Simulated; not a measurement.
# Molecular dynamics of C₃H₇ClOSi (part 1 of 2)

The run: molecular dynamics of C₃H₇ClOSi, SMILES CC(C)O[Si]Cl. Method and program: RKS BLYP/def2-SVP.

The geometry comes from this level: PBE0-D4/def2-TZVP. Figures and captions count atoms from 1; the log counts them from 0 in places.

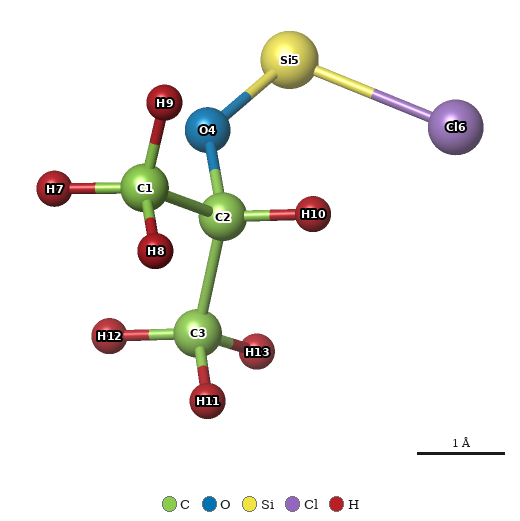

**Figure 1.** The starting structure (ball-and-stick view, seen at a tilt; atoms are numbered from 1 in the order of the input). Bond lengths as drawn: Cl–Si 2.12 Å, C–C 1.51 Å, C–H 1.09 Å, C–O 1.43 Å and O–Si 1.62 Å.

## Input
```yaml
crystal:
  periodic: [false, false, false]
  atoms:
    - {symbol: C, position_ang: [-0.081954, -1.252838, 0.954555]}
    - {symbol: C, position_ang: [0.113051, 0.010146, 0.147128]}
    - {symbol: C, position_ang: [0.195553, -0.247331, -1.341299]}
    - {symbol: O, position_ang: [-0.998349, 0.873892, 0.404038]}
    - {symbol: Si, position_ang: [-1.227060, 2.465064, 0.621079]}
    - {symbol: Cl, position_ang: [0.730697, 3.255518, 0.430027]}
    - {symbol: H, position_ang: [-0.996826, -1.764811, 0.647508]}
    - {symbol: H, position_ang: [0.761874, -1.929841, 0.804411]}
    - {symbol: H, position_ang: [-0.154444, -1.024542, 2.019258]}
    - {symbol: H, position_ang: [1.022404, 0.523744, 0.475801]}
    - {symbol: H, position_ang: [1.029464, -0.917113, -1.562426]}
    - {symbol: H, position_ang: [-0.726575, -0.711714, -1.698656]}
    - {symbol: H, position_ang: [0.352464, 0.685126, -1.886725]}
basis:
  gaussian: {orbitals: def2-SVP}
hamiltonian: {xc: {name: BLYP}}
md: {timestep: 1 fs, n_steps: 20, ensemble: nve, temperature: 1500, initial_velocities: maxwell_boltzmann, seed: 893}
```

Machine: 4 threads of Arm Neoverse V2, 23 GiB of memory available, shared host.

Run as:
```bash
dft run in.yaml --threads 4 --pin off --events-out ev --progress --plain --max-ram 11315MiB
```

## The program's output
```
Functional definition: BLYP
  name "BLYP"
  cite "Becke, Phys. Rev. A 38, 3098 (1988) doi:10.1103/PhysRevA.38.3098"
  cite "Lee, Yang & Parr, Phys. Rev. B 37, 785 (1988) doi:10.1103/PhysRevB.37.785"
  parameter beta = 0.0042
  parameter a = 0.04918
  parameter b = 0.132
  parameter c = 0.2533
  parameter d = 0.349
  exchange = b88_x(beta = beta)
  correlation = lyp_c(a = a, b = b, c = c, d = d)
1414 factors; their error is unknown
mean field evaluation 1: about -25647.2355 eV, gradient 7.8e1 eV
mean field evaluation 2: about -25567.3526 eV, gradient 1.9e2 eV
mean field evaluation 4: about -25661.0745 eV, gradient 1.3e1 eV
mean field evaluation 8: about -25661.4514 eV, gradient 1.2e-1 eV
mean field evaluation 16: about -25661.3628 eV, gradient 1.9e-3 eV
mean field -25661.36280683 eV, -943.0376892544 hartree, gradient 2.4e-5 eV, S^2 0.000000; 0 other end points of the search recorded, 0 dependent functions left out
the calculation of the forces begins
reference -25661.36315013 eV, -943.0377018705 hartree; 32, 32 occupied and 95, 95 virtual orbitals, 1414 factors
md step     0: t =     0.00 fs  T =  1500.0 K  F+E_penalty+E_count = -25661.36280683 eV  E_kin = 2.132790 eV  conserved = -25659.23001684 eV  (30 SCF iters)
these checks for a lower state are left out or cut short: starts, cluster_reference, orbital_swaps, neighbouring_geometries, increment
1414 factors; their error is unknown
mean field -25661.21630731 eV, -943.0323054965 hartree, gradient 8.3e-6 eV, S^2 0.000000; 0 other end points of the search recorded, 0 dependent functions left out
[... from here on the field's lines of each further geometry are left out, up to the last ...]
md step     1: t =     1.00 fs  T =  1407.8 K  F+E_penalty+E_count = -25661.21630731 eV  E_kin = 2.001720 eV  conserved = -25659.21458684 eV  (32 SCF iters)
md step     2: t =     2.00 fs  T =  1169.2 K  F+E_penalty+E_count = -25660.85820814 eV  E_kin = 1.662410 eV  conserved = -25659.19579846 eV  (32 SCF iters)
md step     3: t =     3.00 fs  T =   965.6 K  F+E_penalty+E_count = -25660.56269374 eV  E_kin = 1.373003 eV  conserved = -25659.18969104 eV  (32 SCF iters)
md step     4: t =     4.00 fs  T =   876.4 K  F+E_penalty+E_count = -25660.43669932 eV  E_kin = 1.246147 eV  conserved = -25659.19055225 eV  (32 SCF iters)
md step     5: t =     5.00 fs  T =   898.8 K  F+E_penalty+E_count = -25660.47162913 eV  E_kin = 1.277925 eV  conserved = -25659.19370407 eV  (32 SCF iters)
md step     6: t =     6.00 fs  T =   990.4 K  F+E_penalty+E_count = -25660.61028848 eV  E_kin = 1.408267 eV  conserved = -25659.20202181 eV  (32 SCF iters)
md step     7: t =     7.00 fs  T =  1061.0 K  F+E_penalty+E_count = -25660.72294290 eV  E_kin = 1.508573 eV  conserved = -25659.21437025 eV  (32 SCF iters)
md step     8: t =     8.00 fs  T =  1009.8 K  F+E_penalty+E_count = -25660.64954141 eV  E_kin = 1.435862 eV  conserved = -25659.21367895 eV  (32 SCF iters)
md step     9: t =     9.00 fs  T =   892.6 K  F+E_penalty+E_count = -25660.45427531 eV  E_kin = 1.269194 eV  conserved = -25659.18508116 eV  (32 SCF iters)
md step    10: t =    10.00 fs  T =   953.5 K  F+E_penalty+E_count = -25660.53924333 eV  E_kin = 1.355785 eV  conserved = -25659.18345789 eV  (32 SCF iters)
md step    11: t =    11.00 fs  T =  1186.7 K  F+E_penalty+E_count = -25660.90851419 eV  E_kin = 1.687357 eV  conserved = -25659.22115756 eV  (32 SCF iters)
md step    12: t =    12.00 fs  T =  1290.1 K  F+E_penalty+E_count = -25661.05722929 eV  E_kin = 1.834293 eV  conserved = -25659.22293612 eV  (32 SCF iters)
md step    13: t =    13.00 fs  T =  1190.6 K  F+E_penalty+E_count = -25660.89760245 eV  E_kin = 1.692803 eV  conserved = -25659.20479944 eV  (32 SCF iters)
md step    14: t =    14.00 fs  T =  1033.4 K  F+E_penalty+E_count = -25660.66446309 eV  E_kin = 1.469350 eV  conserved = -25659.19511342 eV  (32 SCF iters)
md step    15: t =    15.00 fs  T =   927.4 K  F+E_penalty+E_count = -25660.51134318 eV  E_kin = 1.318594 eV  conserved = -25659.19274922 eV  (32 SCF iters)
md step    16: t =    16.00 fs  T =   906.4 K  F+E_penalty+E_count = -25660.48142334 eV  E_kin = 1.288737 eV  conserved = -25659.19268639 eV  (32 SCF iters)
md step    17: t =    17.00 fs  T =   965.3 K  F+E_penalty+E_count = -25660.56977933 eV  E_kin = 1.372464 eV  conserved = -25659.19731545 eV  (32 SCF iters)
md step    18: t =    18.00 fs  T =  1048.0 K  F+E_penalty+E_count = -25660.69872043 eV  E_kin = 1.490107 eV  conserved = -25659.20861311 eV  (31 SCF iters)
md step    19: t =    19.00 fs  T =  1045.6 K  F+E_penalty+E_count = -25660.70499128 eV  E_kin = 1.486737 eV  conserved = -25659.21825443 eV  (32 SCF iters)
the calculation of the forces begins
reference -25660.48376934 eV, -943.0053852227 hartree; 32, 32 occupied and 95, 95 virtual orbitals, 1414 factors
1414 factors; their error is unknown
mean field evaluation 192: about -25660.5708 eV, gradient 1.4e-1 eV
mean field -25660.48341406 eV, -943.0053721664 hartree, gradient 2.4e-5 eV, S^2 0.000000; 1 other end points of the search recorded, 0 dependent functions left out
the calculation of the forces begins
reference -25660.48376934 eV, -943.0053852227 hartree; 32, 32 occupied and 95, 95 virtual orbitals, 1414 factors
md step    20: t =    20.00 fs  T =   898.7 K  F+E_penalty+E_count = -25660.48341406 eV  E_kin = 1.277832 eV  conserved = -25659.20558180 eV  (32 SCF iters)
```

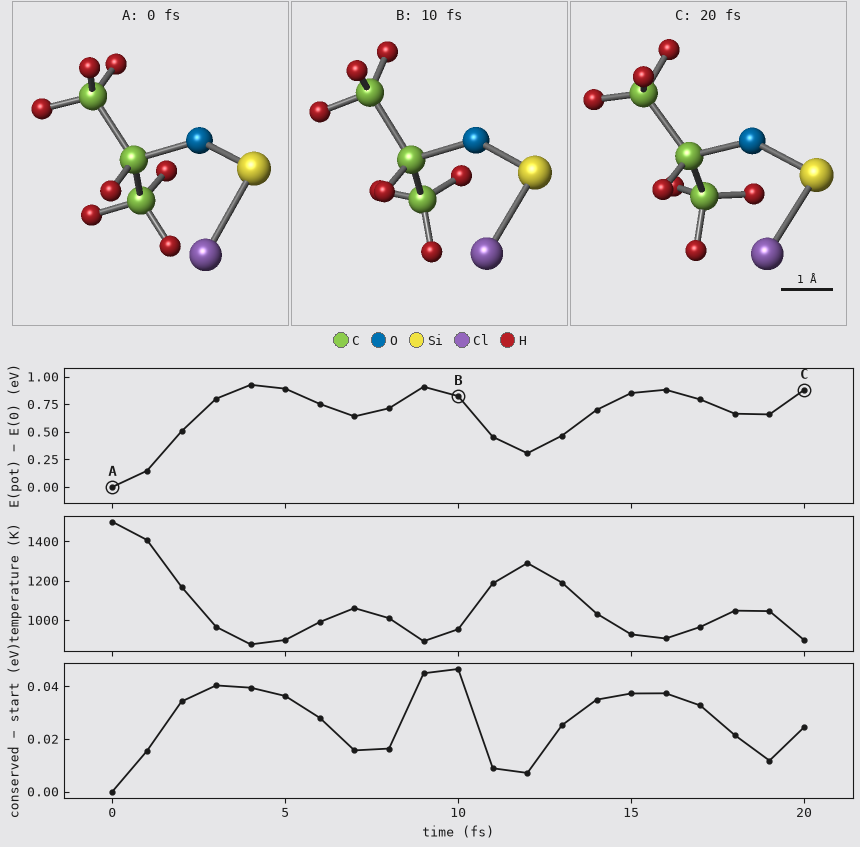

**Figure 2.** Frames of the molecular dynamics (ball-and-stick, seen at a tilt) above the curves, on which the letters mark them. The trajectory kept here has 21 frames over 20 fs. The temperature starts at 1500 K, ranges from 876 to 1500 K and averages 1041 K over the second half. The potential energy ends 0.879 eV above its first value. The conserved quantity stays within 0.047 eV. After an unweighted best fit of the last frame on the first, the root-mean-square displacement is 0.42 Å, and H12 has moved furthest (0.79 Å).

```
Total energy: -25660.48376934 eV, -943.0053852227 hartree
Atom 0 at     0.021794    -1.393076     1.030106 Å, force    -2.048647     0.508171     0.886330 eV/Å
Atom 1 at     0.106580    -0.134291     0.133485 Å, force    -1.239995    -1.489469    -2.628920 eV/Å
Atom 2 at     0.026034    -0.423151    -1.517822 Å, force     1.929072     2.196375     2.867340 eV/Å
Atom 3 at    -0.878260     0.840886     0.488125 Å, force    -0.808751     0.781563    -0.121585 eV/Å
Atom 4 at    -1.224212     2.538681     0.482930 Å, force    -0.008695    -1.662001     0.146185 eV/Å
Atom 5 at     0.705901     3.394288     0.553406 Å, force     0.564884     0.296053    -0.049833 eV/Å
Atom 6 at    -1.018176    -1.892475     0.994301 Å, force     0.935888     0.670837    -0.075989 eV/Å
Atom 7 at     0.732522    -2.230158     0.806030 Å, force     0.175068     0.771346     0.237525 eV/Å
Atom 8 at     0.084434    -0.891337     2.064773 Å, force     0.306459    -1.305176    -0.670790 eV/Å
Atom 9 at     1.054942     0.277826     0.334634 Å, force     1.910584     0.916792     0.096734 eV/Å
Atom 10 at     0.179845    -1.388626    -1.859152 Å, force     0.286455    -2.964010    -0.217338 eV/Å
Atom 11 at    -0.833502    -0.065126    -1.986307 Å, force    -2.399272     0.848476    -0.548550 eV/Å
Atom 12 at     0.835743     0.130261    -2.013971 Å, force     0.396952     0.431042     0.078893 eV/Å
Dipole moment:     0.031467    -0.272383    -0.119806 e Å
```

## Trajectory as extended XYZ (Å, eV, eV/Å), 21 frames, from step=0 to step=20
```
13
Properties=species:S:1:pos:R:3:forces:R:3 step=0 time_fs=0.0 energy=-25661.36281 temperature=1500.0
C    -0.0820   -1.2528    0.9546    0.0497  -0.0632   0.0394
C     0.1131    0.0101    0.1471    0.0774  -0.1979  -0.0077
C     0.1956   -0.2473   -1.3413    0.0490  -0.0048  -0.0794
O    -0.9983    0.8739    0.4040   -0.3146  -0.9742  -0.0600
Si   -1.2271    2.4651    0.6211   -0.9593   1.3440   0.3046
Cl    0.7307    3.2555    0.4300    0.6683   0.3413  -0.0598
H    -0.9968   -1.7648    0.6475   -0.4588  -0.2792  -0.1233
H     0.7619   -1.9298    0.8044    0.4117  -0.3712  -0.0433
H    -0.1544   -1.0245    2.0193   -0.0440   0.0844   0.5491
H     1.0224    0.5237    0.4758    0.4654   0.2406   0.1489
H     1.0295   -0.9171   -1.5624    0.4171  -0.3336  -0.1565
H    -0.7266   -0.7117   -1.6987   -0.4506  -0.2321  -0.2154
H     0.3525    0.6851   -1.8867    0.0886   0.4460  -0.2964
13
Properties=species:S:1:pos:R:3:forces:R:3 step=1 time_fs=1.0 energy=-25661.21631 temperature=1407.8
C    -0.0858   -1.2582    0.9627    0.8314   0.1751  -0.9134
C     0.1117   -0.0044    0.1280    0.7391   0.6070   1.2590
C     0.1889   -0.2437   -1.3433    0.1798  -1.9697  -1.2134
O    -0.9929    0.8758    0.4112   -0.1632  -1.0938  -0.2106
Si   -1.2233    2.4677    0.6133   -1.0456   1.3170   0.3236
Cl    0.7267    3.2612    0.4365    0.7688   0.3758  -0.0772
H    -0.9855   -1.7721    0.6818   -0.9693  -0.6393  -0.3336
H     0.7793   -1.9001    0.8126    0.4481  -0.6489  -0.2018
H    -0.1098   -1.0604    2.0075   -0.1906   0.5308   1.5147
H     1.0572    0.5176    0.4650   -0.4274  -0.2434  -0.1482
H     1.0425   -1.0185   -1.5442   -1.1580   1.1154   0.0513
H    -0.8007   -0.7051   -1.6949    0.9615   0.4437   0.0970
H     0.3943    0.6877   -1.8967    0.0253   0.0303  -0.1475
13
Properties=species:S:1:pos:R:3:forces:R:3 step=2 time_fs=2.0 energy=-25660.85821 temperature=1169.2
C    -0.0889   -1.2634    0.9702    1.3874   0.2128  -1.4187
C     0.1110   -0.0185    0.1098    1.1372   1.2084   2.3764
C     0.1824   -0.2416   -1.3462    0.0609  -2.9980  -1.9749
O    -0.9875    0.8770    0.4182   -0.0305  -1.1649  -0.3522
Si   -1.2199    2.4708    0.6056   -1.1204   1.2506   0.3339
Cl    0.7229    3.2671    0.4429    0.8643   0.4082  -0.0921
H    -0.9835   -1.7856    0.7130   -1.1185  -0.7944  -0.4082
H     0.8010   -1.8765    0.8188    0.2755  -0.7655  -0.3130
H    -0.0669   -1.0912    2.0103   -0.2699   0.8061   1.8761
H     1.0880    0.5091    0.4528   -1.0413  -0.5589  -0.3392
H     1.0445   -1.1092   -1.5254   -1.8976   2.0188   0.0463
H    -0.8657   -0.6942   -1.6902    1.8652   0.8066   0.2104
H     0.4365    0.6906   -1.9081   -0.1121  -0.4299   0.0553
13
Properties=species:S:1:pos:R:3:forces:R:3 step=3 time_fs=3.0 energy=-25660.56269 temperature=965.6
C    -0.0909   -1.2684    0.9765    1.6255   0.0193  -1.2074
C     0.1112   -0.0316    0.0935    1.2582   1.5973   3.2529
C     0.1759   -0.2419   -1.3508   -0.0769  -3.4116  -2.4157
O    -0.9821    0.8775    0.4250    0.0731  -1.1765  -0.4735
Si   -1.2169    2.4744    0.5981   -1.1830   1.1395   0.3351
Cl    0.7194    3.2730    0.4492    0.9546   0.4375  -0.1042
H    -0.9922   -1.8066    0.7402   -0.7935  -0.6514  -0.3345
H     0.8253   -1.8602    0.8220   -0.0624  -0.7513  -0.3569
H    -0.0266   -1.1143    2.0310   -0.3563   0.8745   1.3555
H     1.1087    0.4952    0.4373   -1.3446  -0.6949  -0.4098
H     1.0283   -1.1806   -1.5062   -2.1272   2.4882  -0.0605
H    -0.9127   -0.6756   -1.6834    2.3104   0.9308   0.1834
H     0.4775    0.6894   -1.9190   -0.2779  -0.8015   0.2356
13
Properties=species:S:1:pos:R:3:forces:R:3 step=4 time_fs=4.0 energy=-25660.43670 temperature=876.4
C    -0.0917   -1.2734    0.9818    1.6371  -0.3421  -0.5571
C     0.1125   -0.0435    0.0799    1.1376   1.7935   3.8378
C     0.1694   -0.2450   -1.3573   -0.1480  -3.5057  -2.5457
O    -0.9767    0.8773    0.4315    0.1452  -1.1257  -0.5667
Si   -1.2143    2.4783    0.5906   -1.2325   0.9836   0.3282
Cl    0.7161    3.2790    0.4556    1.0389   0.4633  -0.1133
H    -1.0084   -1.8339    0.7642   -0.1582  -0.2840  -0.1860
H     0.8491   -1.8512    0.8218   -0.4544  -0.6702  -0.3366
H     0.0103   -1.1290    2.0646   -0.4940   0.8139   0.3148
H     1.1166    0.4747    0.4179   -1.3621  -0.6700  -0.3674
H     0.9918   -1.2281   -1.4876   -2.0743   2.6606  -0.2129
H    -0.9377   -0.6481   -1.6749    2.3873   0.8912   0.0636
H     0.5159    0.6805   -1.9276   -0.4226  -1.0083   0.3413
13
Properties=species:S:1:pos:R:3:forces:R:3 step=5 time_fs=5.0 energy=-25660.47163 temperature=898.8
C    -0.0911   -1.2787    0.9867    1.5548  -0.7258   0.0860
C     0.1146   -0.0539    0.0693    0.7699   1.7978   4.0998
C     0.1628   -0.2509   -1.3658   -0.1191  -3.3709  -2.3369
O    -0.9712    0.8765    0.4377    0.1909  -1.0182  -0.6296
Si   -1.2122    2.4826    0.5833   -1.2676   0.7883   0.3149
Cl    0.7131    3.2852    0.4619    1.1149   0.4855  -0.1194
H    -1.0262   -1.8639    0.7864    0.5025   0.1433  -0.0502
H     0.8685   -1.8485    0.8184   -0.7873  -0.5804  -0.2728
H     0.0424   -1.1359    2.1013   -0.6456   0.7095  -0.6972
H     1.1115    0.4478    0.3949   -1.0918  -0.4896  -0.2147
H     0.9354   -1.2502   -1.4710   -1.8119   2.5637  -0.3939
H    -0.9398   -0.6121   -1.6659    2.0963   0.7217  -0.1355
H     0.5502    0.6620   -1.9330   -0.5060  -1.0249   0.3494
```

Timing: the run behind this (13 atoms in its input) took 30 s of wall time on 4 threads of Arm Neoverse V2. The machine was shared, and the program was a development build.
